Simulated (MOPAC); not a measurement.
# PM7 run of C13H9N (benzo[f]quinoline)

What is the adiabatic ionisation energy of C13H9N (benzo[f]quinoline) at PM7? 

The results are computed with MOPAC 23.2.5.

14 further runs of the same task are left out: 14 set aside as unsound or not needed.

**The experiment to reproduce.**

CRC Handbook of Chemistry and Physics quotes, for the gas at 298.15 K: heat of formation 55.9 kcal/mol.

How close the calculation comes is told below.

**1. The system as given**

C13H9N has 23 atoms, charge 0, and is taken as a singlet. As SMILES, `c1ccc2c(c1)ccc1ncccc12`. All atoms were displaced at random from a relaxed shape. The run starts from this shape.

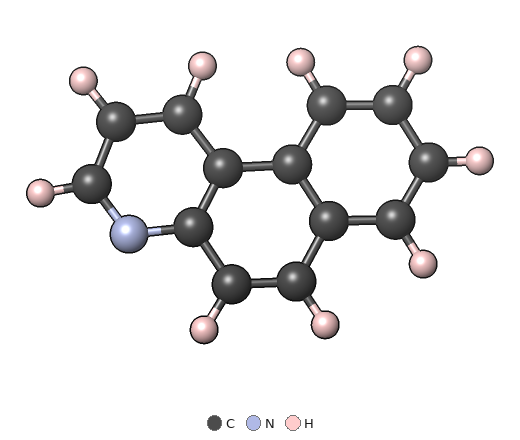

Viewed from a chosen angle; carbon dark grey, nitrogen light blue, hydrogen pink.

**2. A structure relaxation at PM7**

c13h9n.mop reads:

```
PM7 GNORM=0.05 EF CYCLES=300 GRADIENTS DISP BONDS THREADS=1 AUX(PRECISION=6)

c1ccc2c(c1)ccc1ncccc12
C     -3.309556    -0.324628     0.746411
C     -2.436316    -1.180328     1.452697
C     -1.090596    -1.159355     1.237458
C     -0.512681    -0.242503     0.302820
C     -1.398045     0.604534    -0.387742
C     -2.754701     0.574943    -0.154349
C     -0.864355     1.549406    -1.336185
C      0.454763     1.630788    -1.558592
C      1.370661     0.751143    -0.884041
N      2.670096     0.878749    -1.180871
C      3.549506     0.125424    -0.588651
C      3.193389    -0.817289     0.379624
C      1.851193    -0.967872     0.667501
C      0.893587    -0.160093     0.041620
H     -4.348618    -0.385037     0.907913
H     -2.855542    -1.881479     2.158374
H     -0.457214    -1.807647     1.773018
H     -3.428212     1.217101    -0.717949
H     -1.557736     2.186446    -1.869698
H      0.916618     2.327345    -2.292106
H      4.579320     0.285254    -0.871726
H      3.956909    -1.439467     0.849530
H      1.550012    -1.709673     1.425878
```

Run with:

```bash
$ mopac c13h9n.mop
```

c13h9n.out:

```text
MOPAC v23.2.5
PM7 CALCULATION RESULTS

 *  PM7        - The PM7 Hamiltonian to be used
 *  EF         - USE EF ROUTINE FOR MINIMUM SEARCH
 *  THREADS=1  - MULTI-THREADING NOT USED
 *  CYCLES=    - DO A MAXIMUM OF 300 STEPS
 *  GNORM      - EXIT WHEN GRADIENT NORM DROPS BELOW 0.050
 *  AUX        - OUTPUT AUXILIARY INFORMATION
 *  GRADIENTS  - ALL GRADIENTS TO BE PRINTED
 *  DISP       - PRINT DISPERSION AND HYDROGEN BOND ENERGIES
 *  BONDS      - FINAL BOND-ORDER MATRIX TO BE PRINTED
PM7 GNORM=0.05 EF CYCLES=300 GRADIENTS DISP BONDS THREADS=1 AUX(PRECISION=6)

 c1ccc2c(c1)ccc1ncccc12
   ATOM   CHEMICAL          X               Y               Z
  NUMBER   SYMBOL      (ANGSTROMS)     (ANGSTROMS)     (ANGSTROMS)

     1       C         -3.30955600  *  -0.32462800  *   0.74641100  *
     2       C         -2.43631600  *  -1.18032800  *   1.45269700  *
     3       C         -1.09059600  *  -1.15935500  *   1.23745800  *
[... 19 lines of this table left out ...]
    23       H          1.55001200  *  -1.70967300  *   1.42587800  *

          CARTESIAN COORDINATES

    NO.       ATOM           X           Y           Z

     1         C         -3.3096     -0.3246      0.7464
     2         C         -2.4363     -1.1803      1.4527
     3         C         -1.0906     -1.1594      1.2375
[... 19 lines of this table left out ...]
    23         H          1.5500     -1.7097      1.4259

           Empirical Formula: C13 H9 N  =    23 atoms

      MOLECULAR POINT GROUP   :   Cs

      RHF CALCULATION, NO. OF DOUBLY OCCUPIED LEVELS = 33

          Geometry optimization using EF

          DIAGONAL MATRIX USED AS START HESSIAN

 CYCLE:     1 TIME:   0.020 TIME LEFT:  2.00D  GRAD.:   135.621 HEAT:  70.22774
 CYCLE:     2 TIME:   0.020 TIME LEFT:  2.00D  GRAD.:   111.792 HEAT:  67.84491
 CYCLE:     3 TIME:   0.020 TIME LEFT:  2.00D  GRAD.:    52.397 HEAT:  65.72052
 CYCLE:     4 TIME:   0.016 TIME LEFT:  2.00D  GRAD.:    40.446 HEAT:  65.25527
 CYCLE:     5 TIME:   0.012 TIME LEFT:  2.00D  GRAD.:    36.709 HEAT:  65.12070
 CYCLE:     6 TIME:   0.008 TIME LEFT:  2.00D  GRAD.:    34.235 HEAT:  65.01397
 CYCLE:     7 TIME:   0.016 TIME LEFT:  2.00D  GRAD.:    18.488 HEAT:  64.80756
 CYCLE:     8 TIME:   0.016 TIME LEFT:  2.00D  GRAD.:    10.003 HEAT:  64.72873
 CYCLE:     9 TIME:   0.016 TIME LEFT:  2.00D  GRAD.:    11.552 HEAT:  64.71331
 CYCLE:    10 TIME:   0.012 TIME LEFT:  2.00D  GRAD.:     9.139 HEAT:  64.68218
 CYCLE:    11 TIME:   0.008 TIME LEFT:  2.00D  GRAD.:    12.903 HEAT:  64.67993
 CYCLE:    12 TIME:   0.008 TIME LEFT:  2.00D  GRAD.:    10.453 HEAT:  64.64565
 CYCLE:    13 TIME:   0.016 TIME LEFT:  2.00D  GRAD.:     9.466 HEAT:  64.63274
 CYCLE:    14 TIME:   0.008 TIME LEFT:  2.00D  GRAD.:     6.014 HEAT:  64.61400
 CYCLE:    15 TIME:   0.016 TIME LEFT:  2.00D  GRAD.:     6.387 HEAT:  64.60871
 CYCLE:    16 TIME:   0.008 TIME LEFT:  2.00D  GRAD.:     5.083 HEAT:  64.60084
 CYCLE:    17 TIME:   0.016 TIME LEFT:  2.00D  GRAD.:     3.876 HEAT:  64.59616
 CYCLE:    18 TIME:   0.008 TIME LEFT:  2.00D  GRAD.:     4.516 HEAT:  64.59364
 CYCLE:    19 TIME:   0.012 TIME LEFT:  2.00D  GRAD.:     3.534 HEAT:  64.58732
 CYCLE:    20 TIME:   0.008 TIME LEFT:  2.00D  GRAD.:     7.290 HEAT:  64.59357
 CYCLE:    21 TIME:   0.008 TIME LEFT:  2.00D  GRAD.:     3.269 HEAT:  64.58129
 CYCLE:    22 TIME:   0.008 TIME LEFT:  2.00D  GRAD.:     6.927 HEAT:  64.59093
 CYCLE:    23 TIME:   0.008 TIME LEFT:  2.00D  GRAD.:     2.858 HEAT:  64.57641
 CYCLE:    24 TIME:   0.016 TIME LEFT:  2.00D  GRAD.:     4.455 HEAT:  64.57835
 CYCLE:    25 TIME:   0.012 TIME LEFT:  2.00D  GRAD.:     1.377 HEAT:  64.57131
 CYCLE:    26 TIME:   0.008 TIME LEFT:  2.00D  GRAD.:     1.785 HEAT:  64.56966
 CYCLE:    27 TIME:   0.008 TIME LEFT:  2.00D  GRAD.:     1.337 HEAT:  64.56641
 CYCLE:    28 TIME:   0.008 TIME LEFT:  2.00D  GRAD.:     1.520 HEAT:  64.56397
 CYCLE:    29 TIME:   0.008 TIME LEFT:  2.00D  GRAD.:     0.861 HEAT:  64.56313
 CYCLE:    30 TIME:   0.012 TIME LEFT:  2.00D  GRAD.:     0.800 HEAT:  64.56272
 CYCLE:    31 TIME:   0.008 TIME LEFT:  2.00D  GRAD.:     0.436 HEAT:  64.56238
 CYCLE:    32 TIME:   0.008 TIME LEFT:  2.00D  GRAD.:     0.553 HEAT:  64.56230
 CYCLE:    33 TIME:   0.008 TIME LEFT:  2.00D  GRAD.:     0.236 HEAT:  64.56223
 CYCLE:    34 TIME:   0.008 TIME LEFT:  2.00D  GRAD.:     0.141 HEAT:  64.56220
 CYCLE:    35 TIME:   0.008 TIME LEFT:  2.00D  GRAD.:     0.105 HEAT:  64.56218
 CYCLE:    36 TIME:   0.012 TIME LEFT:  2.00D  GRAD.:     0.105 HEAT:  64.56217
 CYCLE:    37 TIME:   0.008 TIME LEFT:  2.00D  GRAD.:     0.075 HEAT:  64.56217
 CYCLE:    38 TIME:   0.008 TIME LEFT:  2.00D  GRAD.:     0.076 HEAT:  64.56216
 CYCLE:    39 TIME:   0.008 TIME LEFT:  2.00D  GRAD.:     0.097 HEAT:  64.56216
 CYCLE:    40 TIME:   0.008 TIME LEFT:  2.00D  GRAD.:     0.068 HEAT:  64.56215
 CYCLE:    41 TIME:   0.008 TIME LEFT:  2.00D  GRAD.:     0.117 HEAT:  64.56216
 CYCLE:    42 TIME:   0.008 TIME LEFT:  2.00D  GRAD.:     0.068 HEAT:  64.56216
 CYCLE:    43 TIME:   0.012 TIME LEFT:  2.00D  GRAD.:     0.125 HEAT:  64.56218
 CYCLE:    44 TIME:   0.008 TIME LEFT:  2.00D  GRAD.:     0.055 HEAT:  64.56216
 CYCLE:    45 TIME:   0.008 TIME LEFT:  2.00D  GRAD.:     0.052 HEAT:  64.56216
 CYCLE:    46 TIME:   0.008 TIME LEFT:  2.00D  GRAD.:     0.071 HEAT:  64.56217
 CYCLE:    47 TIME:   0.008 TIME LEFT:  2.00D  GRAD.:     0.039 HEAT:  64.56218

     GRADIENT =  0.03865 IS LESS THAN CUTOFF =  0.05000

 -------------------------------------------------------------------------------
 PM7 GNORM=0.05 EF CYCLES=300 GRADIENTS DISP BONDS THREADS=1 AUX(PRECISION=6)

 c1ccc2c(c1)ccc1ncccc12

     GEOMETRY OPTIMISED USING EIGENVECTOR FOLLOWING (EF).
     SCF FIELD WAS ACHIEVED

                              PM7 CALCULATION

          FINAL HEAT OF FORMATION =         64.56218 KCAL/MOL =     270.12814 KJ/MOL

          TOTAL ENERGY            =     -43904.25318 KCAL/MOL = ELECTRONIC ENERGY + CORE-CORE REPULSION
          ENERGY OF ATOMS         =      43973.25289 KCAL/MOL
                              SUM =         68.99972 KCAL/MOL
          DISPERSION ENERGY       =         -4.43754 KCAL/MOL
                              SUM =         64.56218 KCAL/MOL = FINAL HEAT OF FORMATION

          TOTAL ENERGY            =      -1903.86861 EV
          ELECTRONIC ENERGY       =     -11229.08229 EV
          CORE-CORE REPULSION     =       9325.21368 EV
          COSMO AREA              =        205.76 SQUARE ANGSTROMS
          COSMO VOLUME            =        215.47 CUBIC ANGSTROMS

          GRADIENT NORM           =          0.03865          =       0.00806 PER ATOM
          IONIZATION POTENTIAL    =          9.136379 EV
          HOMO LUMO ENERGIES (EV) =         -9.136 -0.890
          NO. OF FILLED LEVELS    =         33
          MOLECULAR WEIGHT        =        179.2208         POINT GROUP:  Cs

          MOLECULAR DIMENSIONS (Angstroms)

            Atom       Atom       Distance
            H    21    H    15     9.19353
            H    23    H    19     5.60349
            N    10    H    23     0.00378

          SCF CALCULATIONS        =         58

          WALL-CLOCK TIME         =      0.512 SECONDS
          COMPUTATION TIME        =      0.512 SECONDS

       FINAL  POINT  AND  DERIVATIVES

   PARAMETER     ATOM    TYPE            VALUE        GRADIENT
      1          1  C    CARTESIAN X    -3.298689     -0.006819  KCAL/ANGSTROM
      2          1  C    CARTESIAN Y    -0.335909     -0.014141  KCAL/ANGSTROM
      3          1  C    CARTESIAN Z     0.758704     -0.008236  KCAL/ANGSTROM
      4          2  C    CARTESIAN X    -2.433358     -0.004888  KCAL/ANGSTROM
      5          2  C    CARTESIAN Y    -1.197458      0.003108  KCAL/ANGSTROM
      6          2  C    CARTESIAN Z     1.456973      0.001623  KCAL/ANGSTROM
      7          3  C    CARTESIAN X    -1.072932      0.001580  KCAL/ANGSTROM
      8          3  C    CARTESIAN Y    -1.149161      0.000421  KCAL/ANGSTROM
      9          3  C    CARTESIAN Z     1.232779     -0.001452  KCAL/ANGSTROM
     10          4  C    CARTESIAN X    -0.526861      0.002690  KCAL/ANGSTROM
     11          4  C    CARTESIAN Y    -0.238250      0.005353  KCAL/ANGSTROM
     12          4  C    CARTESIAN Z     0.302088      0.002959  KCAL/ANGSTROM
     13          5  C    CARTESIAN X    -1.396884     -0.008309  KCAL/ANGSTROM
     14          5  C    CARTESIAN Y     0.622974     -0.001891  KCAL/ANGSTROM
     15          5  C    CARTESIAN Z    -0.395680     -0.002817  KCAL/ANGSTROM
     16          6  C    CARTESIAN X    -2.786906      0.007101  KCAL/ANGSTROM
     17          6  C    CARTESIAN Y     0.561192      0.008164  KCAL/ANGSTROM
     18          6  C    CARTESIAN Z    -0.154747      0.002608  KCAL/ANGSTROM
     19          7  C    CARTESIAN X    -0.872760     -0.004680  KCAL/ANGSTROM
     20          7  C    CARTESIAN Y     1.563418     -0.003217  KCAL/ANGSTROM
     21          7  C    CARTESIAN Z    -1.351204     -0.003074  KCAL/ANGSTROM
     22          8  C    CARTESIAN X     0.456339      0.000303  KCAL/ANGSTROM
     23          8  C    CARTESIAN Y     1.642772      0.000661  KCAL/ANGSTROM
     24          8  C    CARTESIAN Z    -1.598891      0.006127  KCAL/ANGSTROM
     25          9  C    CARTESIAN X     1.371835     -0.004175  KCAL/ANGSTROM
     26          9  C    CARTESIAN Y     0.774481     -0.005543  KCAL/ANGSTROM
     27          9  C    CARTESIAN Z    -0.900170     -0.000340  KCAL/ANGSTROM
     28         10  N    CARTESIAN X     2.699092      0.006344  KCAL/ANGSTROM
     29         10  N    CARTESIAN Y     0.902822     -0.000280  KCAL/ANGSTROM
     30         10  N    CARTESIAN Z    -1.194014      0.002471  KCAL/ANGSTROM
     31         11  C    CARTESIAN X     3.571772      0.003468  KCAL/ANGSTROM
     32         11  C    CARTESIAN Y     0.118366     -0.003255  KCAL/ANGSTROM
     33         11  C    CARTESIAN Z    -0.570543     -0.006622  KCAL/ANGSTROM
     34         12  C    CARTESIAN X     3.183374     -0.002872  KCAL/ANGSTROM
     35         12  C    CARTESIAN Y    -0.847985      0.003939  KCAL/ANGSTROM
     36         12  C    CARTESIAN Z     0.388479      0.002503  KCAL/ANGSTROM
     37         13  C    CARTESIAN X     1.844701      0.002396  KCAL/ANGSTROM
     38         13  C    CARTESIAN Y    -0.981481     -0.002435  KCAL/ANGSTROM
     39         13  C    CARTESIAN Z     0.689385     -0.002157  KCAL/ANGSTROM
     40         14  C    CARTESIAN X     0.891521     -0.002290  KCAL/ANGSTROM
     41         14  C    CARTESIAN Y    -0.162945      0.010666  KCAL/ANGSTROM
     42         14  C    CARTESIAN Z     0.044677      0.001852  KCAL/ANGSTROM
     43         15  H    CARTESIAN X    -4.369373     -0.007453  KCAL/ANGSTROM
     44         15  H    CARTESIAN Y    -0.385616      0.000646  KCAL/ANGSTROM
     45         15  H    CARTESIAN Z     0.946301     -0.004362  KCAL/ANGSTROM
     46         16  H    CARTESIAN X    -2.847572      0.004687  KCAL/ANGSTROM
     47         16  H    CARTESIAN Y    -1.902735     -0.010645  KCAL/ANGSTROM
     48         16  H    CARTESIAN Z     2.175621     -0.001377  KCAL/ANGSTROM
     49         17  H    CARTESIAN X    -0.412789      0.003963  KCAL/ANGSTROM
     50         17  H    CARTESIAN Y    -1.821042      0.003572  KCAL/ANGSTROM
     51         17  H    CARTESIAN Z     1.779248     -0.000554  KCAL/ANGSTROM
     52         18  H    CARTESIAN X    -3.449629      0.004854  KCAL/ANGSTROM
     53         18  H    CARTESIAN Y     1.231629      0.006901  KCAL/ANGSTROM
     54         18  H    CARTESIAN Z    -0.700027      0.002655  KCAL/ANGSTROM
     55         19  H    CARTESIAN X    -1.581790      0.003353  KCAL/ANGSTROM
     56         19  H    CARTESIAN Y     2.210293     -0.002293  KCAL/ANGSTROM
     57         19  H    CARTESIAN Z    -1.869298     -0.001696  KCAL/ANGSTROM
     58         20  H    CARTESIAN X     0.881564     -0.002217  KCAL/ANGSTROM
     59         20  H    CARTESIAN Y     2.346052     -0.000843  KCAL/ANGSTROM
     60         20  H    CARTESIAN Z    -2.317486     -0.000188  KCAL/ANGSTROM
     61         21  H    CARTESIAN X     4.626386     -0.001992  KCAL/ANGSTROM
     62         21  H    CARTESIAN Y     0.256558     -0.000251  KCAL/ANGSTROM
     63         21  H    CARTESIAN Z    -0.838313      0.000284  KCAL/ANGSTROM
     64         22  H    CARTESIAN X     3.936335      0.006542  KCAL/ANGSTROM
     65         22  H    CARTESIAN Y    -1.464949      0.004705  KCAL/ANGSTROM
     66         22  H    CARTESIAN Z     0.869595      0.006433  KCAL/ANGSTROM
     67         23  H    CARTESIAN X     1.518497     -0.001583  KCAL/ANGSTROM
     68         23  H    CARTESIAN Y    -1.718216     -0.003343  KCAL/ANGSTROM
     69         23  H    CARTESIAN Z     1.424317      0.003358  KCAL/ANGSTROM

   ATOM   CHEMICAL          X               Y               Z
  NUMBER   SYMBOL      (ANGSTROMS)     (ANGSTROMS)     (ANGSTROMS)

     1       C         -3.29868923  *  -0.33590926  *   0.75870404  *
     2       C         -2.43335769  *  -1.19745829  *   1.45697258  *
     3       C         -1.07293209  *  -1.14916084  *   1.23277904  *
[... 19 lines of this table left out ...]
    23       H          1.51849667  *  -1.71821599  *   1.42431692  *

                             CARTESIAN COORDINATES

   1    C       -3.298689234    -0.335909261     0.758704038
   2    C       -2.433357691    -1.197458294     1.456972583
   3    C       -1.072932091    -1.149160842     1.232779043
[... 19 lines of this table left out ...]
  23    H        1.518496666    -1.718215994     1.424316917

           Empirical Formula: C13 H9 N  =    23 atoms

      MOLECULAR POINT GROUP   :   Cs

                  EIGENVALUES
 -35.82571 -31.18266 -29.23192 -28.66637 -26.75427 -25.55827 -25.05558 -22.86045
 -22.17440 -21.57803 -20.52739 -18.47591 -18.28385 -17.29798 -16.35949 -16.22611
 -15.19565 -15.08788 -14.77992 -14.66152 -14.17252 -14.08786 -13.69534 -13.51571
[... 4 lines of this table left out ...]
   5.70084   5.74669   5.79098   5.84170   5.98409   6.04513   6.04566   6.10352
   6.28111

              NET ATOMIC CHARGES AND DIPOLE CONTRIBUTIONS

  ATOM NO.   TYPE          CHARGE      No. of ELECS.   s-Pop       p-Pop
    1          C          -0.148059        4.1481     1.08286     3.06519
    2          C          -0.131057        4.1311     1.08330     3.04776
    3          C          -0.157842        4.1578     1.08278     3.07506
[... 19 lines of this table left out ...]
   23          H           0.159446        0.8406     0.84055
 DIPOLE           X         Y         Z       TOTAL
 POINT-CHG.    -0.989    -0.933     1.003     1.690
 HYBRID        -0.139    -0.538     0.524     0.764
 SUM           -1.128    -1.471     1.527     2.401

          ATOMIC ORBITAL ELECTRON POPULATIONS

     Atom    s        px        py        pz
    1  C   1.08286   1.07573   0.99310   0.99636
    2  C   1.08330   0.99542   1.02534   1.02700
    3  C   1.08278   1.02526   1.03033   1.01947
[... 10 lines of this table left out ...]
   14  C   1.06725   0.98549   1.02129   1.02510
   15  H   0.84964
   16  H   0.84884
   17  H   0.84658
   18  H   0.84631
   19  H   0.83862
   20  H   0.81927
   21  H   0.82972
   22  H   0.83364
   23  H   0.84055

          BONDING CONTRIBUTION OF EACH M.O.

  1.3757  1.9142  1.9125  1.8651  1.9074  1.9161  1.9278  1.8920  1.9694  1.9444
  1.8878  1.9636  1.9383  2.0172  1.9694  1.9421  2.0279  1.9850  1.9968  2.0101
  1.9643  1.9385  1.9860  1.9346  2.0288  1.9785  2.0160  2.0067  1.9643  1.9907
  1.2398  2.0200  1.9897 -2.0105 -1.9656 -1.9927 -2.0047 -1.9835 -1.9979 -1.9968
 -1.9412 -1.9456 -1.9963 -2.0025 -1.9670 -2.0244 -1.9631 -2.0143 -1.9642 -1.9840
 -2.0056 -1.9916 -1.9863 -1.9811 -1.9718 -2.0081 -1.9702 -1.9729 -1.9783 -1.9716
 -1.9807 -1.9732 -1.9564 -1.9720 -1.9464

            (VALENCIES)   BOND ORDERS

     1  C     (3.977)     6  C 1.552     2  C 1.334    15  H 0.965     4  C 0.088     7  C 0.013

     2  C     (3.976)     3  C 1.549     1  C 1.334    16  H 0.964     5  C 0.088     8  C 0.017    14  C 0.012
[... 9 lines of this table left out ...]
     7  C     (3.973)     8  C 1.756     5  C 1.139    19  H 0.960    14  C 0.051    10  N 0.022    12  C 0.018
                          1  C 0.013

     8  C     (3.967)     7  C 1.756     9  C 1.128    20  H 0.953     4  C 0.051     6  C 0.026    11  C 0.021
                          2  C 0.017

     9  C     (3.966)    14  C 1.359    10  N 1.288     8  C 1.128    12  C 0.096     5  C 0.032     3  C 0.014
                         21  H 0.013

    10  N     (2.989)    11  C 1.535     9  C 1.288    13  C 0.091     7  C 0.022    12  C 0.016    14  C 0.015

    11  C     (3.937)    10  N 1.535    12  C 1.299    21  H 0.949    14  C 0.096     8  C 0.021

    12  C     (3.969)    13  C 1.560    11  C 1.299    22  H 0.960     9  C 0.096     7  C 0.018    10  N 0.016
                          4  C 0.013

    13  C     (3.969)    12  C 1.560    14  C 1.312    23  H 0.958    10  N 0.091     5  C 0.015     3  C 0.011

    14  C     (3.993)     9  C 1.359    13  C 1.312     4  C 1.121    11  C 0.096     7  C 0.051    10  N 0.015
                          2  C 0.012

    15  H     (0.977)     1  C 0.965

    16  H     (0.977)     2  C 0.964
[... 13 lines of this table left out ...]
    23  H     (0.975)    13  C 0.958

 *                    *
 * JOB ENDED NORMALLY *
 *                    *

 TOTAL JOB TIME:             0.52 SECONDS

 == MOPAC DONE ==
```

It took 0.54 s on 1 thread of Arm Neoverse N1, shared host.

The path in brief:

| step | energy from the first frame kept (eV) | largest force (eV/Å) |
| --- | --- | --- |
| 0 | 0.0000 | 2.2016 |
| 2 | -0.1955 | 0.9999 |
| 4 | -0.2215 | 0.8402 |
| 6 | -0.2350 | 0.3919 |
| 8 | -0.2391 | 0.2666 |
| 10 | -0.2406 | 0.2749 |
| 12 | -0.2426 | 0.1885 |
| 14 | -0.2437 | 0.1177 |
| 16 | -0.2442 | 0.0621 |
| 18 | -0.2446 | 0.0714 |
| 20 | -0.2449 | 0.0483 |
| 22 | -0.2451 | 0.0693 |
| 24 | -0.2453 | 0.0215 |
| 26 | -0.2455 | 0.0228 |
| 28 | -0.2456 | 0.0140 |
| 30 | -0.2457 | 0.0063 |
| 32 | -0.2457 | 0.0039 |
| 34 | -0.2457 | 0.0017 |
| 36 | -0.2457 | 0.0013 |
| 38 | -0.2457 | 0.0016 |
| 40 | -0.2457 | 0.0017 |
| 42 | -0.2457 | 0.0023 |
| 44 | -0.2457 | 0.0008 |
| 46 | -0.2457 | 0.0008 |

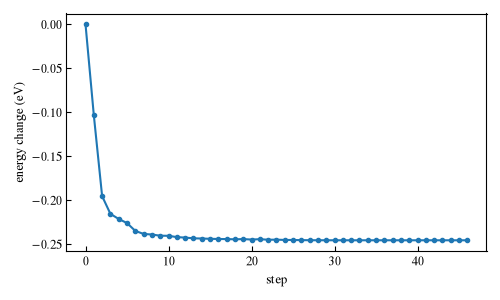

Energy along the run.

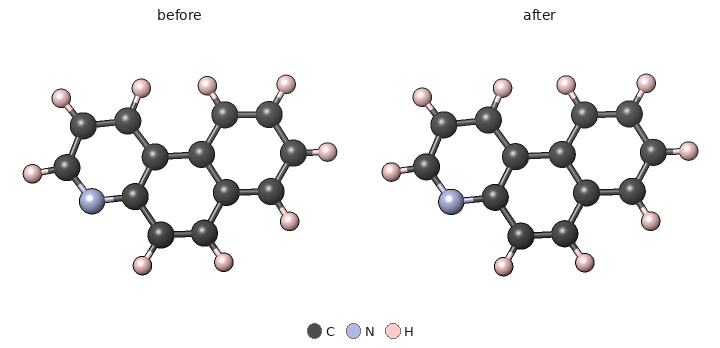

Before and after, at one scale.

After the run. Some bond lengths: C1–C2 1.407 Å, C2–C3 1.380 Å, C3–C4 1.412 Å, C4–C5 1.409 Å, C1–C6 1.379 Å, C5–C6 1.412 Å, C5–C7 1.440 Å, C7–C8 1.354 Å, C8–C9 1.442 Å, C9–N10 1.365 Å, N10–C11 1.329 Å, C11–C12 1.416 Å, C12–C13 1.379 Å, C4–C14 1.444 Å, C9–C14 1.415 Å, C13–C14 1.412 Å. Some angles: C1–C2–C3 120.3°, C2–C1–C6 119.9°, C2–C3–C4 120.7°, C3–C4–C5 118.8°, C3–C4–C14 122.1°, C5–C4–C14 119.1°, C4–C5–C6 119.8°, C4–C5–C7 120.2°, C6–C5–C7 120.0°, C1–C6–C5 120.5°.

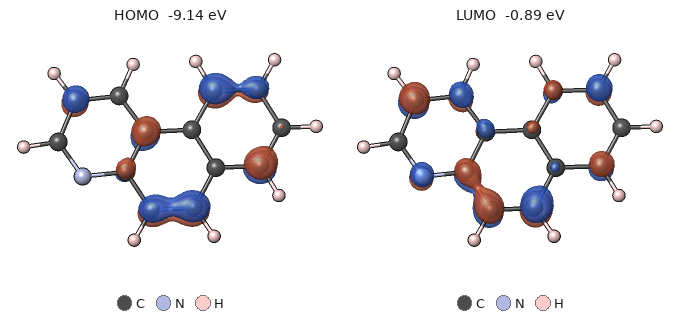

Frontier orbitals of this run, surfaces at ±0.2 Å^-3/2.

(Continued in part 2 of 2.)
